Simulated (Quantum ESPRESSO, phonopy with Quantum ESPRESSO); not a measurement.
## KBr (Pm-3m): linear response and finite displacements

Aim: phonons of KBr (Pm-3m) by perturbation theory and by displaced supercells.

Method: DFT LDA, scalar-relativistic, plane waves, JTH PAW pseudopotentials, in Quantum ESPRESSO 7.5.

**1. The starting structure**

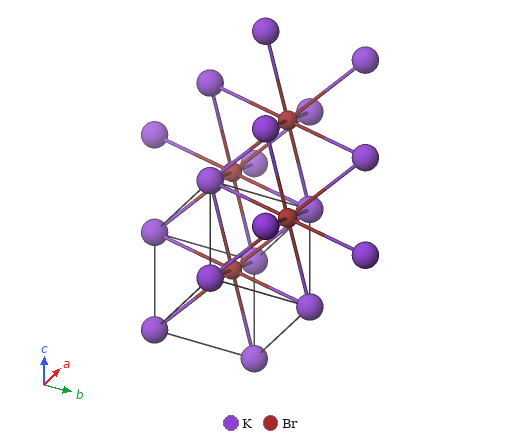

Start, viewed from a free direction; potassium purple, bromine red. 2×1×2 cells are drawn. Some periodic images of atoms are drawn too.

**2. A first look**

Before anything dear is run, a loose run with smearing shows whether this is a metal and how far the cell is from rest.

File probe.in:

```
&control
   calculation = 'scf'
   prefix = 'x'
   outdir = './tmp'
   pseudo_dir = './pseudo'
   tprnfor = .true.
   tstress = .true.
   verbosity = 'high'
/
&system
   ibrav = 0
   nat = 2
   ntyp = 2
   ecutwfc = 40.0
   ecutrho = 200.0
   occupations = 'smearing'
   smearing = 'gaussian'
   degauss = 0.01
/
&electrons
   conv_thr = 1.0d-07
   mixing_beta = 0.7
   electron_maxstep = 100
/
ATOMIC_SPECIES
 K      39.0983  K.upf
 Br     79.9040  Br.upf
CELL_PARAMETERS angstrom
     4.043499000    0.000000000    0.000000000
     0.000000000    4.043499000    0.000000000
     0.000000000    0.000000000    4.043499000
ATOMIC_POSITIONS crystal
 K      0.000000000   0.000000000   0.000000000
 Br     0.500000000   0.500000000   0.500000000
K_POINTS automatic
 4 4 4 0 0 0
```

The run is started by

```bash
OMP_NUM_THREADS=1 mpirun -n 4 pw.x -nk 4 -in probe.in > probe.out
```

What it wrote:

```text
[banners, grids, parts of the stress and lines that vanish by symmetry left out]
Program PWSCF v.7.5
     file K.upf: wavefunction(s)  3S 4S 3P 4P 0D renormalized
     file Br.upf: wavefunction(s)  4S 0S 4P 0P renormalized
[...]
kinetic-energy cutoff     =      40.0000  Ry
     charge density cutoff     =     200.0000  Ry
     scf convergence threshold =      1.0E-07
[...]
Exchange-correlation= SLA PW NOGX NOGC
                           (   1   4   0   0   0   0   0)
[...]
48 Sym. Ops., with inversion, found
[...]
(     0          1          0      )
                  (     0          0          1      )
[...]
(  0.0000000  1.0000000  0.0000000 )
                  (  0.0000000  0.0000000  1.0000000 )
[...]
(     0         -1          0      )
[...]
(  0.0000000 -1.0000000  0.0000000 )
[...]
(     0          0          1      )
                  (     1          0          0      )
[...]
( -1.0000000  0.0000000  0.0000000 )
                  (  0.0000000  1.0000000  0.0000000 )
[...]
number of k points=    10  Gaussian smearing, width (Ry)=  0.0100
[...]
End of self-consistent calculation
[...]
the Fermi energy is     2.9208 ev
!    total energy              =    -307.80994809 Ry
[...]
convergence has been achieved in   7 iterations
[...]
atom    1 type  1   force =     0.00000000    0.00000000    0.00000000
     atom    2 type  2   force =     0.00000000    0.00000000    0.00000000
[...]
Total force =     0.000000     Total SCF correction =     0.000000
[...]
total   stress  (Ry/bohr**3)                   (kbar)     P=      -25.62
[...]
XML data file, charge density, pseudopotentials, collected wavefunctions

   JOB DONE.
```

It took 2 s on 4 MPI ranks of AMD EPYC 9R45, shared host; 7.1 s of CPU time.

This step gave:

| Item | Value |
| --- | --- |
| volume per atom | 33.06 Å³ |
| pressure | -2.562 GPa |
| gap on the k-mesh | 3.464 eV |

A gap of 3.5 eV opens on this mesh, so the crystal is taken as an insulator; the start stands at -2.6 GPa.

**3. Relaxing the cell and atoms**

Frequencies change by per cents with a per cent of volume, so the structure is first brought to rest at this level of theory.

File relax.in:

```
&control
   calculation = 'vc-relax'
   prefix = 'x'
   outdir = './tmp'
   pseudo_dir = './pseudo'
   tprnfor = .true.
   tstress = .true.
   forc_conv_thr = 2.0d-05
   etot_conv_thr = 1.0d-07
   nstep = 40
/
&system
   ibrav = 0
   nat = 2
   ntyp = 2
   ecutwfc = 40.0
   ecutrho = 200.0
   occupations = 'fixed'
   nbnd = 10
/
&electrons
   conv_thr = 1.0d-11
   mixing_beta = 0.7
   electron_maxstep = 100
/
&ions
/
&cell
   press_conv_thr = 0.1
/
ATOMIC_SPECIES
 K      39.0983  K.upf
 Br     79.9040  Br.upf
CELL_PARAMETERS angstrom
     4.043499000    0.000000000    0.000000000
     0.000000000    4.043499000    0.000000000
     0.000000000    0.000000000    4.043499000
ATOMIC_POSITIONS crystal
 K      0.000000000   0.000000000   0.000000000
 Br     0.500000000   0.500000000   0.500000000
K_POINTS automatic
 6 6 6 0 0 0
```

The run is started by

```bash
OMP_NUM_THREADS=1 mpirun -n 4 pw.x -nk 4 -in relax.in > relax.out
```

What it wrote:

```text
[banners, grids, parts of the stress and lines that vanish by symmetry left out]
[banner, memory and clock lines left out]
Program PWSCF v.7.5

[...]
kinetic-energy cutoff     =      40.0000  Ry
     charge density cutoff     =     200.0000  Ry
     scf convergence threshold =      1.0E-11
[...]
energy convergence thresh.=      1.0E-07
     force convergence thresh. =      2.0E-05
     press convergence thresh. =      1.0E-01
     Exchange-correlation= SLA PW NOGX NOGC
                           (   1   4   0   0   0   0   0)
[...]
48 Sym. Ops., with inversion, found
[...]
number of k points=    20
[...]
End of self-consistent calculation
[...]
highest occupied, lowest unoccupied level (ev):     2.0195    5.4879
!    total energy              =    -307.81030547 Ry
[...]
convergence has been achieved in  14 iterations
[...]
atom    1 type  1   force =     0.00000000    0.00000000    0.00000000
     atom    2 type  2   force =     0.00000000    0.00000000    0.00000000
     Total force =     0.000000     Total SCF correction =     0.000000
[...]
total   stress  (Ry/bohr**3)                   (kbar)     P=      -25.99
[...]
number of bfgs steps    =   0
[...]
CELL_PARAMETERS (angstrom)
[...]
ATOMIC_POSITIONS (crystal)
K                0.0000000000        0.0000000000        0.0000000000
Br               0.5000000000        0.5000000000        0.5000000000
[...]
New effective cutoffs (rho, wfc):  200.56   40.34
[...]
End of self-consistent calculation
[...]
highest occupied, lowest unoccupied level (ev):     2.1256    5.6325
!    total energy              =    -307.81131890 Ry
[...]
convergence has been achieved in  11 iterations
[...]
atom    1 type  1   force =     0.00000000    0.00000000    0.00000000
     atom    2 type  2   force =     0.00000000    0.00000000    0.00000000
     Total force =     0.000000     Total SCF correction =     0.000000
[...]
total   stress  (Ry/bohr**3)                   (kbar)     P=      -24.64
[...]
number of bfgs steps    =   1
[...]
WARNING: bfgs curvature condition failed, Theta= 0.851
[...]
CELL_PARAMETERS (angstrom)
[...]
ATOMIC_POSITIONS (crystal)
K                0.0000000000        0.0000000000        0.0000000000
Br               0.5000000000        0.5000000000        0.5000000000
[...]
New effective cutoffs (rho, wfc):  203.25   40.89
[...]
End of self-consistent calculation
[...]
highest occupied, lowest unoccupied level (ev):     2.2892    5.8561
!    total energy              =    -307.81271616 Ry
[...]
convergence has been achieved in  12 iterations
[...]
atom    1 type  1   force =     0.00000000    0.00000000    0.00000000
     atom    2 type  2   force =     0.00000000    0.00000000    0.00000000
     Total force =     0.000000     Total SCF correction =     0.000000
[...]
total   stress  (Ry/bohr**3)                   (kbar)     P=      -22.38
[...]
number of bfgs steps    =   2
[...]
CELL_PARAMETERS (angstrom)
[...]
ATOMIC_POSITIONS (crystal)
[...]
New effective cutoffs (rho, wfc):  207.40   41.72
[...]
End of self-consistent calculation
[...]
convergence has been achieved in  17 iterations
[...]
atom    1 type  1   force =     0.00000000    0.00000000    0.00000000
     atom    2 type  2   force =     0.00000000    0.00000000    0.00000000
     Total force =     0.000000     Total SCF correction =     0.000000
[...]
total   stress  (Ry/bohr**3)                   (kbar)     P=        2.88
[...]
number of bfgs steps    =   5
[...]
New effective cutoffs (rho, wfc):  221.08   44.47
[...]
highest occupied, lowest unoccupied level (ev):     3.4194    7.4251
!    total energy              =    -307.81717483 Ry
[...]
convergence has been achieved in  14 iterations
[...]
atom    1 type  1   force =     0.00000000    0.00000000    0.00000000
     atom    2 type  2   force =     0.00000000    0.00000000    0.00000000
     Total force =     0.000000     Total SCF correction =     0.000000
[...]
total   stress  (Ry/bohr**3)                   (kbar)     P=       -0.30
[...]
number of bfgs steps    =   6
[...]
New effective cutoffs (rho, wfc):  221.26   44.51
[...]
highest occupied, lowest unoccupied level (ev):     3.4310    7.4414
!    total energy              =    -307.81717530 Ry
[...]
convergence has been achieved in  12 iterations
[...]
atom    1 type  1   force =     0.00000000    0.00000000    0.00000000
     atom    2 type  2   force =     0.00000000    0.00000000    0.00000000
     Total force =     0.000000     Total SCF correction =     0.000000
[...]
total   stress  (Ry/bohr**3)                   (kbar)     P=       -0.01
[...]
number of bfgs steps    =   7
[...]
small trust_radius: resetting bfgs history
[...]
CELL_PARAMETERS (angstrom)
[...]
ATOMIC_POSITIONS (crystal)
[...]
New effective cutoffs (rho, wfc):  221.26   44.51
[...]
End of self-consistent calculation
[...]
highest occupied, lowest unoccupied level (ev):     3.4310    7.4415
!    total energy              =    -307.81717530 Ry
[...]
convergence has been achieved in   4 iterations
[...]
atom    1 type  1   force =     0.00000000    0.00000000    0.00000000
     atom    2 type  2   force =     0.00000000    0.00000000    0.00000000
     Total force =     0.000000     Total SCF correction =     0.000000
[...]
total   stress  (Ry/bohr**3)                   (kbar)     P=       -0.01
[...]
bfgs converged in   9 scf cycles and   8 bfgs steps
[...]
End of BFGS Geometry Optimization
     Final enthalpy           =    -307.8171753022 Ry
     File ./tmp/x.bfgs deleted, as requested
[...]
CELL_PARAMETERS (angstrom)
[...]
ATOMIC_POSITIONS (crystal)
K                0.0000000000        0.0000000000        0.0000000000
Br               0.5000000000        0.5000000000        0.5000000000
[...]
Final scf calculation at the relaxed structure.
[...]
kinetic-energy cutoff     =      40.0000  Ry
     charge density cutoff     =     200.0000  Ry
     scf convergence threshold =      1.0E-13
[...]
press convergence thresh. =      1.0E-01
     Exchange-correlation= SLA PW NOGX NOGC
                           (   1   4   0   0   0   0   0)
[...]
48 Sym. Ops., with inversion, found
[...]
number of k points=    20
[...]
c_bands:  1 eigenvalues not converged
     c_bands:  1 eigenvalues not converged
[...]
End of self-consistent calculation
[...]
highest occupied, lowest unoccupied level (ev):     3.4311    7.4414
!    total energy              =    -307.81711732 Ry
[...]
convergence has been achieved in  22 iterations
[...]
atom    1 type  1   force =     0.00000000    0.00000000    0.00000000
     atom    2 type  2   force =     0.00000000    0.00000000    0.00000000
     Total force =     0.000000     Total SCF correction =     0.000000
[...]
total   stress  (Ry/bohr**3)                   (kbar)     P=        0.10
[...]
XML data file, charge density, pseudopotentials, collected wavefunctions
```

It took 11 s on 4 MPI ranks; 45 s of CPU time.

Step by step:

```
step  energy less that of the first step (eV)  largest force (eV/Å)  pressure (GPa)  volume (Å³)
   1                                   0.0000                0.0000           -2.60        66.11
   2                                  -0.0138                0.0000           -2.46        65.24
   3                                  -0.0328                0.0000           -2.24        63.94
   4                                  -0.0572                0.0000           -1.84        62.04
   5                                  -0.0830                0.0000           -1.08        59.25
   6                                  -0.0929                0.0000            0.29        55.65
   7                                  -0.0935                0.0000           -0.03        56.37
   8                                  -0.0935                0.0000            0.00        56.30
   9                                  -0.0935                0.0000            0.00        56.30
  10                                  -0.0927                0.0000            0.01        56.30
```

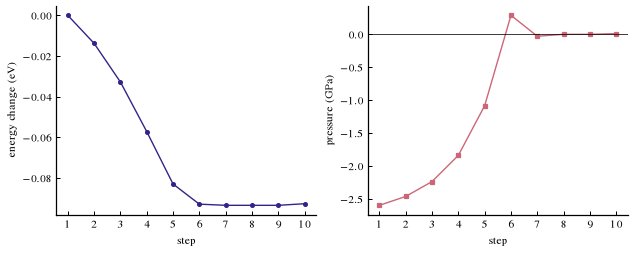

Energy and pressure along the relaxation.

```
conventional cell, symmetrised  before  after   change
                         a (Å)   4.043  3.833   -5.2 %
                         b (Å)   4.043  3.833   -5.2 %
                         c (Å)   4.043  3.833   -5.2 %
              volume (Å³/atom)   33.06  28.15  -14.8 %
```

Final coordinates:

```xyz
2
Lattice="3.8327 0.0000 0.0000 0.0000 3.8327 0.0000 0.0000 0.0000 3.8327" Properties=species:S:1:pos:R:3 pbc="T T T"
K     0.0000    0.0000    0.0000
Br    1.9163    1.9163    1.9163
```

The last row of the table of steps is pw.x's closing run on a basis chosen anew for the final cell, so its energy can jump.

This step gave:

```
volume per atom   : 28.15 Å³
pressure          : 0.01 GPa
gap on the k-mesh : 4.010 eV
```

The volume changes by -14.8 % from the cell with which this run began.

**4. Self-consistent run for the response**

Perturbation theory inherits every error of the wavefunctions, so the threshold is set near the limit of the arithmetic. With a gap, occupations are fixed, which also allows the response to an electric field.

File scf.in:

```
&control
   calculation = 'scf'
   prefix = 'x'
   outdir = './tmp'
   pseudo_dir = './pseudo'
   tprnfor = .true.
   tstress = .true.
/
&system
   ibrav = 0
   nat = 2
   ntyp = 2
   ecutwfc = 40.0
   ecutrho = 200.0
   occupations = 'fixed'
   nbnd = 10
/
&electrons
   conv_thr = 1.0d-12
   mixing_beta = 0.7
   electron_maxstep = 100
/
ATOMIC_SPECIES
 K      39.0983  K.upf
 Br     79.9040  Br.upf
CELL_PARAMETERS angstrom
     3.832695647    0.000000000    0.000000000
     0.000000000    3.832695647    0.000000000
     0.000000000    0.000000000    3.832695647
ATOMIC_POSITIONS crystal
 K      0.000000000   0.000000000   0.000000000
 Br     0.500000000   0.500000000   0.500000000
K_POINTS automatic
 6 6 6 0 0 0
```

The run is started by

```bash
OMP_NUM_THREADS=1 mpirun -n 4 pw.x -nk 4 -in scf.in > scf.out
```

What it wrote:

```text
[banners, grids, parts of the stress and lines that vanish by symmetry left out]
[banner, memory and clock lines left out]
Program PWSCF v.7.5

[...]
kinetic-energy cutoff     =      40.0000  Ry
     charge density cutoff     =     200.0000  Ry
     scf convergence threshold =      1.0E-12
[...]
Exchange-correlation= SLA PW NOGX NOGC
                           (   1   4   0   0   0   0   0)
[...]
48 Sym. Ops., with inversion, found
[...]
number of k points=    20
[...]
End of self-consistent calculation
[...]
highest occupied, lowest unoccupied level (ev):     3.4311    7.4414
!    total energy              =    -307.81711732 Ry
[...]
convergence has been achieved in  22 iterations
[...]
atom    1 type  1   force =     0.00000000    0.00000000    0.00000000
     atom    2 type  2   force =     0.00000000    0.00000000    0.00000000
     Total force =     0.000000     Total SCF correction =     0.000000
[...]
total   stress  (Ry/bohr**3)                   (kbar)     P=        0.10
[...]
XML data file, charge density, pseudopotentials, collected wavefunctions
```

The job ended after 2.6 s (4 MPI ranks).

The cell stands at 0.01 GPa, close enough for phonons.

[end of part 1 of 4]

[Host names and launcher messages were left out of these logs when they were recorded.]

[Logs are printed without paths, hosts, clocks, repeated set-up lines and the standing remarks that a program may print on its own settings, such as how far it seeks lower states.]

[Hosts, paths, dates, database ids (printed as entryN), source tags and the programs' standing remarks are cut or masked in the printed files.]
